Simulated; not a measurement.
**Dibenziodolium hydroxide (C₁₂H₉IO): a spread of methods and bases**

Aim: run dibenziodolium hydroxide (C₁₂H₉IO) under a spread of inputs, and see what each costs and gives.

The runs use an electronic-structure code, Gaussian basis; the settings change from run to run.

6 further runs of the same task are left out: 4 that didn't finish, 2 set aside as unsound or not needed. Runs told in other sessions of the task aren't counted.

## Step 1: The geometry

An earlier PBE0-D4/def2-SVP relaxation fixed the geometry. I takes a core potential in def2 sets; no spin-orbit term is included.

SMILES `[OH-].c1ccc2c(c1)[I+]c1ccccc1-2`, 23 atoms, charge 0, spin multiplicity 1.

Atoms are counted from 1 here; the program's logs count them from 0.

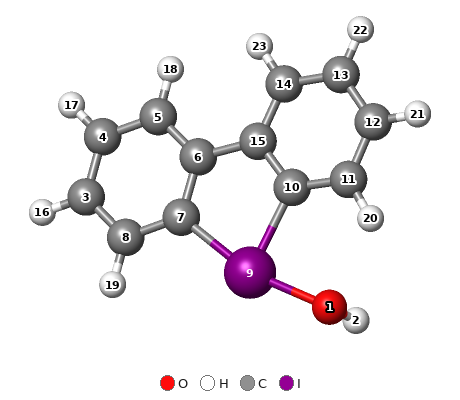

The structure; oxygen red, hydrogen white, carbon grey, iodine purple; atoms are numbered from 1 in the order of the file.

## Step 2: PBE0-DH/def2-mTZVPP

Set apart from the defaults: multiplicity 3.

Input file in.yaml:

```yaml
crystal:
  periodic: [false, false, false]
  atoms:
    - {symbol: O, position_ang: [-3.268162, -1.372486, 1.986678]}
    - {symbol: H, position_ang: [-3.717031, -1.939680, 1.344748]}
    - {symbol: C, position_ang: [-0.218206, 3.387880, -1.482065]}
    - {symbol: C, position_ang: [1.024699, 2.792181, -1.712272]}
    - {symbol: C, position_ang: [1.298493, 1.519983, -1.222436]}
    - {symbol: C, position_ang: [0.323378, 0.827641, -0.491655]}
    - {symbol: C, position_ang: [-0.918873, 1.434884, -0.266718]}
    - {symbol: C, position_ang: [-1.195192, 2.706560, -0.756780]}
    - {symbol: I, position_ang: [-2.302065, 0.186784, 0.865389]}
    - {symbol: C, position_ang: [-0.594530, -1.056385, 0.779498]}
    - {symbol: C, position_ang: [-0.580338, -2.293687, 1.398242]}
    - {symbol: C, position_ang: [0.584467, -3.053100, 1.300815]}
    - {symbol: C, position_ang: [1.687567, -2.557634, 0.601064]}
    - {symbol: C, position_ang: [1.644081, -1.303886, 0.000801]}
    - {symbol: C, position_ang: [0.488519, -0.512958, 0.081178]}
    - {symbol: H, position_ang: [-0.424489, 4.388501, -1.870456]}
    - {symbol: H, position_ang: [1.788094, 3.328151, -2.280951]}
    - {symbol: H, position_ang: [2.274631, 1.066899, -1.410155]}
    - {symbol: H, position_ang: [-2.167456, 3.176942, -0.579126]}
    - {symbol: H, position_ang: [-1.475186, -2.605516, 1.943733]}
    - {symbol: H, position_ang: [0.631413, -4.034524, 1.778378]}
    - {symbol: H, position_ang: [2.597880, -3.157061, 0.527615]}
    - {symbol: H, position_ang: [2.518315, -0.929481, -0.535542]}
basis:
  gaussian: {orbitals: def2-mTZVPP}
magnetization: {spin_polarized: true, initial_magnetization: 2}
hamiltonian: {xc: {name: PBE0-DH}}
scf: {omitted_lower_state_checks: [starts]}
output: {forces: true}
```

Launch:

```sh
$ dft run in.yaml --threads 4 --pin off --events-out ev --progress --plain --max-ram 6963MiB
```

Standard output, shortened:

```text
Functional definition: PBE0-DH
  name "PBE0-DH"
  cite "Brémond & Adamo, J. Chem. Phys. 135, 024106 (2011) doi:10.1063/1.3604569"
  cite "Perdew, Burke & Ernzerhof, Phys. Rev. Lett. 77, 3865 (1996) doi:10.1103/PhysRevLett.77.3865"
[...]
3084 factors; integrals over basis functions are off by at most 1.2e-3 eV
[...]
mean field -22705.74778380 eV, -834.4208405459 hartree, gradient 3.6e-6 eV, S^2 2.136902; 0 other end points of the search recorded, 0 dependent functions left out
17 core orbitals not correlated: weight in the atoms' cores, before any rotation towards them, 1.000 or more for the frozen orbitals, at most 0.000 for the correlated occupied ones
reference -22705.74781070 eV, -834.4208415344 hartree; 41, 39 occupied and 275, 277 virtual orbitals, 3084 factors
second order -68.65725703 eV of doubles, -0.00000000 eV of singles
[...]
Total energy: -22714.32996782 eV, -834.7362299917 hartree
Atom 0 at    -3.268162    -1.372486     1.986678 Å, force    -0.138458    -0.196355    -0.302247 eV/Å
Atom 1 at    -3.717031    -1.939680     1.344748 Å, force     0.128400     0.213299     0.285385 eV/Å
Atom 2 at    -0.218206     3.387880    -1.482065 Å, force     0.014044     0.582722    -0.277204 eV/Å
Atom 3 at     1.024699     2.792181    -1.712272 Å, force     0.536395    -0.741170     0.126462 eV/Å
Atom 4 at     1.298493     1.519983    -1.222436 Å, force     0.978949     1.093276    -0.910535 eV/Å
[...]
Atom 7 at    -1.195192     2.706560    -0.756780 Å, force    -0.323012    -0.972413     0.592396 eV/Å
Atom 8 at    -2.302065     0.186784     0.865389 Å, force     0.078162    -0.100426    -0.016338 eV/Å
Atom 9 at    -0.594530    -1.056385     0.779498 Å, force    -2.113850    -2.866482     2.257321 eV/Å
Atom 10 at    -0.580338    -2.293687     1.398242 Å, force    -1.754334     2.963291    -0.714945 eV/Å
Atom 11 at     0.584467    -3.053100     1.300815 Å, force     0.759607    -1.660691     0.520957 eV/Å
Atom 12 at     1.687567    -2.557634     0.601064 Å, force     0.991640     1.626214    -1.185821 eV/Å
Atom 13 at     1.644081    -1.303886     0.000801 Å, force     2.802701    -2.894878     0.270419 eV/Å
Atom 14 at     0.488519    -0.512958     0.081178 Å, force    -0.971259     5.913030    -2.452714 eV/Å
Atom 15 at    -0.424489     4.388501    -1.870456 Å, force     0.088916    -0.403927     0.152489 eV/Å
Atom 16 at     1.788094     3.328151    -2.280951 Å, force    -0.293156    -0.220000     0.223949 eV/Å
Atom 17 at     2.274631     1.066899    -1.410155 Å, force    -0.377490     0.198209     0.062623 eV/Å
Atom 18 at    -2.167456     3.176942    -0.579126 Å, force     0.379068    -0.196392    -0.060776 eV/Å
Atom 19 at    -1.475186    -2.605516     1.943733 Å, force     0.382743     0.098264    -0.221964 eV/Å
Atom 20 at     0.631413    -4.034524     1.778378 Å, force    -0.007063     0.401537    -0.206754 eV/Å
Atom 21 at     2.597880    -3.157061     0.527615 Å, force    -0.351068     0.266409     0.010848 eV/Å
Atom 22 at     2.518315    -0.929481    -0.535542 Å, force    -0.328067    -0.198120     0.218997 eV/Å
Dipole moment:     0.427027     0.142105    -0.503630 e Å
Checks for a lower state left out: starts
```

Run time: 4 min. Hardware: 4 threads of Arm Neoverse V2, shared host; peak memory 3.2 GiB.

Largest force 6.475 eV/Å, dipole 3.24 D, ⟨S²⟩ 2.137. The spin excess of 0.14 shows a contaminated determinant.

## Step 3: LC-wPBE/def2-mTZVPP

Options: atoms shaken by 0.03 Å.

Input file in.yaml:

```yaml
crystal:
  periodic: [false, false, false]
  atoms:
    - {symbol: O, position_ang: [-3.320798, -1.355359, 1.977034]}
    - {symbol: H, position_ang: [-3.711214, -1.986613, 1.318504]}
    - {symbol: C, position_ang: [-0.202298, 3.384459, -1.446910]}
    - {symbol: C, position_ang: [1.004627, 2.793466, -1.748272]}
    - {symbol: C, position_ang: [1.315936, 1.480842, -1.208432]}
    - {symbol: C, position_ang: [0.369613, 0.874749, -0.426915]}
    - {symbol: C, position_ang: [-0.918689, 1.493904, -0.257172]}
    - {symbol: C, position_ang: [-1.171397, 2.692744, -0.798162]}
    - {symbol: I, position_ang: [-2.226791, 0.110042, 0.884514]}
    - {symbol: C, position_ang: [-0.613162, -1.076087, 0.792178]}
    - {symbol: C, position_ang: [-0.616420, -2.258803, 1.393954]}
    - {symbol: C, position_ang: [0.536377, -3.044336, 1.334269]}
    - {symbol: C, position_ang: [1.705730, -2.563882, 0.654300]}
    - {symbol: C, position_ang: [1.629482, -1.336223, 0.006291]}
    - {symbol: C, position_ang: [0.479933, -0.470916, 0.096702]}
    - {symbol: H, position_ang: [-0.392085, 4.359806, -1.877311]}
    - {symbol: H, position_ang: [1.763244, 3.323224, -2.333015]}
    - {symbol: H, position_ang: [2.302496, 1.058359, -1.394240]}
    - {symbol: H, position_ang: [-2.168650, 3.227992, -0.589494]}
    - {symbol: H, position_ang: [-1.487566, -2.607892, 1.901949]}
    - {symbol: H, position_ang: [0.631131, -4.032581, 1.737800]}
    - {symbol: H, position_ang: [2.558491, -3.183787, 0.553339]}
    - {symbol: H, position_ang: [2.497997, -0.906287, -0.488711]}
basis:
  gaussian: {orbitals: def2-mTZVPP}
hamiltonian: {xc: {name: LC-wPBE}}
scf: {omitted_lower_state_checks: [starts]}
```

Launched as before.

Standard output, shortened:

```text
Functional definition: LC-wPBE
  name "LC-wPBE"
  cite "Vydrov & Scuseria, J. Chem. Phys. 125, 234109 (2006) doi:10.1063/1.2409292"
  cite "Heyd & Scuseria, J. Chem. Phys. 120, 7274 (2004) doi:10.1063/1.1668634"
  cite "Ernzerhof & Perdew, J. Chem. Phys. 109, 3313 (1998) doi:10.1063/1.476928"
  cite "Perdew, Burke & Ernzerhof, Phys. Rev. Lett. 77, 3865 (1996) doi:10.1103/PhysRevLett.77.3865"
  parent pbe
[...]
3194 factors; their error is unknown
959 factors; integrals over basis functions are off by at most 2.2e-5 eV
[...]
mean field -22727.19609271 eV, -835.2090513602 hartree, gradient 5.4e-5 eV, S^2 0.000000; 0 other end points of the search recorded, 0 dependent functions left out
reference -22727.19609272 eV, -835.2090513606 hartree; 57, 57 occupied and 276, 276 virtual orbitals, 3194 factors
Total energy: -22727.19609272 eV, -835.2090513606 hartree
Checks for a lower state left out: starts
```

Run time: 10 s. Hardware: 4 threads of Arm Neoverse V2, shared host; peak memory 1.3 GiB.

## Step 4: RPA/def2-mTZVP

This run has atoms shaken by 0.03 Å.

Input file in.yaml:

```yaml
crystal:
  periodic: [false, false, false]
  atoms:
    - {symbol: O, position_ang: [-3.261656, -1.358705, 1.984480]}
    - {symbol: H, position_ang: [-3.741687, -1.915188, 1.338969]}
    - {symbol: C, position_ang: [-0.274006, 3.383735, -1.485790]}
    - {symbol: C, position_ang: [1.001963, 2.781200, -1.709714]}
    - {symbol: C, position_ang: [1.325935, 1.490882, -1.208831]}
    - {symbol: C, position_ang: [0.353039, 0.795513, -0.510708]}
    - {symbol: C, position_ang: [-0.958246, 1.446096, -0.275412]}
    - {symbol: C, position_ang: [-1.212455, 2.693848, -0.727647]}
    - {symbol: I, position_ang: [-2.281055, 0.226639, 0.842423]}
    - {symbol: C, position_ang: [-0.574615, -1.021060, 0.775977]}
    - {symbol: C, position_ang: [-0.548617, -2.279070, 1.401419]}
    - {symbol: C, position_ang: [0.558269, -3.028563, 1.291518]}
    - {symbol: C, position_ang: [1.662030, -2.554625, 0.563270]}
    - {symbol: C, position_ang: [1.617997, -1.220412, 0.008136]}
    - {symbol: C, position_ang: [0.558183, -0.568422, 0.060274]}
    - {symbol: H, position_ang: [-0.389741, 4.359644, -1.819684]}
    - {symbol: H, position_ang: [1.750935, 3.352913, -2.308715]}
    - {symbol: H, position_ang: [2.290954, 1.095361, -1.381493]}
    - {symbol: H, position_ang: [-2.162728, 3.192570, -0.560546]}
    - {symbol: H, position_ang: [-1.491334, -2.575112, 1.904538]}
    - {symbol: H, position_ang: [0.638783, -4.020694, 1.731034]}
    - {symbol: H, position_ang: [2.573168, -3.191700, 0.532089]}
    - {symbol: H, position_ang: [2.482901, -0.979532, -0.559446]}
basis:
  gaussian: {orbitals: def2-mTZVP}
hamiltonian: {xc: {name: HSE06}}
correlation: {method: rpa}
scf: {omitted_lower_state_checks: [starts]}
```

Launched as before.

Standard output, shortened:

```text
Functional definition: HSE06
  name "HSE06"
  cite "Heyd, Scuseria & Ernzerhof, J. Chem. Phys. 118, 8207 (2003) doi:10.1063/1.1564060"
  cite "Krukau, Vydrov, Izmaylov & Scuseria, J. Chem. Phys. 125, 224106 (2006) doi:10.1063/1.2404663"
  cite "Heyd & Scuseria, J. Chem. Phys. 120, 7274 (2004) doi:10.1063/1.1668634"
  cite "Ernzerhof & Perdew, J. Chem. Phys. 109, 3313 (1998) doi:10.1063/1.476928"
  cite "Perdew, Burke & Ernzerhof, Phys. Rev. Lett. 77, 3865 (1996) doi:10.1103/PhysRevLett.77.3865"
  parent pbe
[...]
  # The whole range is PBE's own exchange, as in plane waves. The composition of these papers is wPBEh.
[...]
2971 factors; integrals over basis functions are off by at most 1.0e-3 eV
205 factors; integrals over basis functions are off by at most 2.9e-7 eV
[...]
mean field -22718.91451993 eV, -834.9047091739 hartree, gradient 5.6e-6 eV, S^2 0.000000; 0 other end points of the search recorded, 0 dependent functions left out
17 core orbitals not correlated: weight in the atoms' cores, before any rotation towards them, 1.000 or more for the frozen orbitals, at most 0.000 for the correlated occupied ones
reference -22612.15645179 eV, -830.9814225331 hartree; 40, 40 occupied and 258, 258 virtual orbitals, 2971 factors
Total energy: -22687.69697285 eV, -833.7574854787 hartree
Checks for a lower state left out: starts
```

Run time: 36 s. Hardware: 4 threads of Arm Neoverse V2, shared host; peak memory 1.8 GiB.

## Step 5: All runs side by side

```csv
level,charge,multiplicity,geometry,functions,energy (eV),time
PBE0-DH/def2-mTZVPP,0,3,relaxed,333,-22714.330,4 min
LC-wPBE/def2-mTZVPP,0,1,shaken,333,-22727.196,10 s
RPA/def2-mTZVP,0,1,shaken,315,-22687.697,36 s
```

## Step 6: Summary of results

| quantity | value |
| --- | --- |
| runs | 3 |
| quickest | LC-wPBE/def2-mTZVPP, 10 s |
| slowest | PBE0-DH/def2-mTZVPP, 4 min |

**Reading.** The runs differ in state or geometry as well as level, so their energies can't be set against each other. PBE0-DH/def2-mTZVPP took 24 times as long as LC-wPBE/def2-mTZVPP. The jobs differ in tasks and options as well as level.
